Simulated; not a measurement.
**Single-point calculation of BH$_{2}$Br**

System: BH$_{2}$Br.
Method: RKS PBE0-D4/def2-TZVPP.

The geometry comes from this level: PBE0-D4/def2-TZVP.

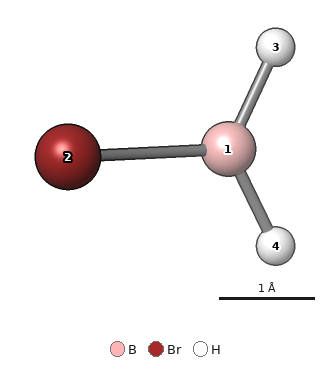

The structure (ball-and-stick view, seen at a tilt; atoms are numbered from 1 in the order of the input). Bond lengths as drawn: B–Br 1.89 Å and B–H 1.19 Å.

The input
```yaml
crystal:
  periodic: [false, false, false]
  atoms:
    - {symbol: B, position_ang: [-0.588563, -0.970320, 0.072939]}
    - {symbol: Br, position_ang: [-1.323784, -0.009514, 1.526295]}
    - {symbol: H, position_ang: [-1.108401, -0.854080, -0.989527]}
    - {symbol: H, position_ang: [0.363103, -1.650998, 0.281713]}
basis:
  gaussian: {orbitals: def2-TZVPP}
hamiltonian: {xc: pbe0, dispersion: d4}
output: {orbitals: {seedname: orbitals}}
```

Launched with:
```bash
dft run in.yaml --threads 4 --pin off --events-out ev --progress --plain --max-ram 9574MiB
```

Output
```
Functional definition: PBE0
  name "PBE0"
  cite "Adamo & Barone, J. Chem. Phys. 110, 6158 (1999) doi:10.1063/1.478522"
  cite "Perdew, Burke & Ernzerhof, Phys. Rev. Lett. 77, 3865 (1996) doi:10.1103/PhysRevLett.77.3865"
  parent pbe
  parameter a = 0.25
  parameter kappa = 0.804
  parameter beta = 0.06672455060314922
  exchange = (1 - a)*pbe_x(kappa = kappa, mu = beta*pi^2/3) + a*exact_x
  correlation = pbe_c(beta = beta)
700 factors; their error is unknown
mean field evaluation 1: about -70745.0193 eV, gradient 1.8e1 eV
mean field evaluation 2: about -70744.8417 eV, gradient 2.0e1 eV
mean field evaluation 4: about -70746.0443 eV, gradient 6.6e-1 eV
mean field evaluation 8: about -70746.4766 eV, gradient 4.6e-1 eV
mean field evaluation 16: about -70746.4768 eV, gradient 1.6e-5 eV
mean field -70746.47682807 eV, -2599.8850697471 hartree, gradient 1.6e-5 eV, S^2 0.000000; 0 other end points of the search recorded, 0 dependent functions left out
reference -70746.47685266 eV, -2599.8850706509 hartree; 21, 21 occupied and 86, 86 virtual orbitals, 700 factors
Total energy: -70746.51386656 eV, -2599.8864308868 hartree
```

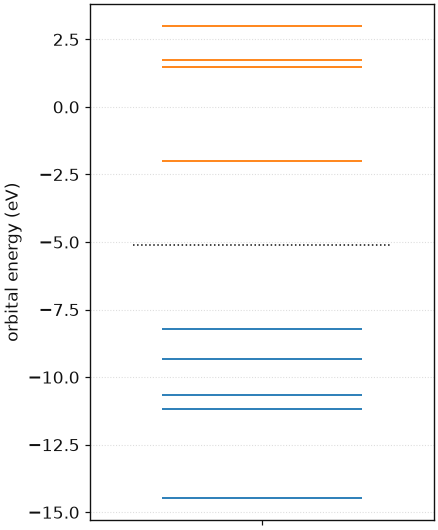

Orbital energies near the frontier; the dotted line parts filled from empty levels, and levels within 0.02 eV of each other stand side by side. Highest filled −8.22 eV, lowest empty −2.01 eV, 6.21 eV apart.

Summary

```json
{"quantity": "outcome", "value": "converged"}
{"quantity": "total energy", "value": "−70746.5139 eV"}
{"quantity": "mean-field energy", "value": "−70746.4769 eV"}
{"quantity": "dispersion energy", "value": "−0.0370 eV"}
{"quantity": "SCF solution under orbital rotations", "value": "stable"}
{"quantity": "HOMO", "value": "−8.22 eV"}
{"quantity": "LUMO", "value": "−2.01 eV"}
{"quantity": "hardware", "value": "4 threads of Arm Neoverse V2, 23 GiB of memory available, shared host"}
{"quantity": "peak memory", "value": "0.44 GiB"}
```

Time and hardware: the PBE0-D4/def2-TZVPP run behind this (4 atoms in its input) took 0.45 s (wall time) on 4 threads of Arm Neoverse V2. The machine was shared, and the program was a development build.
